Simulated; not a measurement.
System: Cs₂InAgCl₆, space group Fm-3m (No. 225), 10 atoms in the primitive cell. Cell and atoms are relaxed at each pressure; at 0 GPa, cubic a = 10.193 Å. Computed with an electronic-structure code: LDA, built-in PAW, no spin polarisation, no spin-orbit coupling, 4×4×4 k mesh, 420 eV cutoff, Fermi-Dirac smearing of 0.05 eV.

At 0 GPa the lowest conduction levels at the points plotted lie 0.60 eV (Γ), 2.44 eV (L), 3.44 eV (W) and 3.43 eV (X) above the valence top at Γ.

How does each level move from 0 GPa to 10 GPa?

Answer. Γ stays within 0.02 eV, L rises by 0.12 eV, W rises by 0.49 eV and X rises by 0.55 eV. Straight lines through the points have slopes of −1 at Γ, +12 at L, +49 at W and +55 at X (meV per GPa). The lowest is the one at Γ, over the whole range, so among these points the gap stays direct.

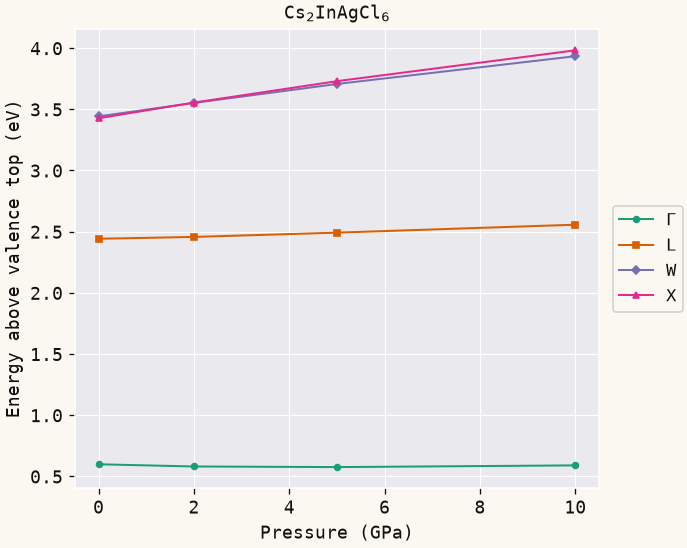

Lowest conduction level at each named k point, counted from the valence-band top at Γ.

| pressure | Γ (eV) | L (eV) | W (eV) | X (eV) | volume (Å³/atom) |
| --- | --- | --- | --- | --- | --- |
| 0 GPa | 0.60 | 2.44 | 3.44 | 3.43 | 26.48 |
| 2 GPa | 0.58 | 2.46 | 3.55 | 3.55 | 25.36 |
| 5 GPa | 0.58 | 2.49 | 3.71 | 3.73 | 24.08 |
| 10 GPa | 0.59 | 2.56 | 3.93 | 3.98 | 22.57 |

Spin-orbit coupling is left out, which matters for In. The PAW data sets were made with another functional. LDA, GGA and most meta-GGA functionals understate gaps.

Run times: 4 timed runs behind this (LDA cell relaxation; inputs of 10 atoms) needed 6.4 to 21 s of wall time each, on 4 threads of various AMD EPYC, Arm Neoverse and Intel Xeon processors. Launch command: `dft run input.yaml --threads 4 --pin off --max-ram 11264MiB --backend cpu --events-out ev --progress --plain --runs-dir out`. The hosts were shared with other jobs. The program was a development build.
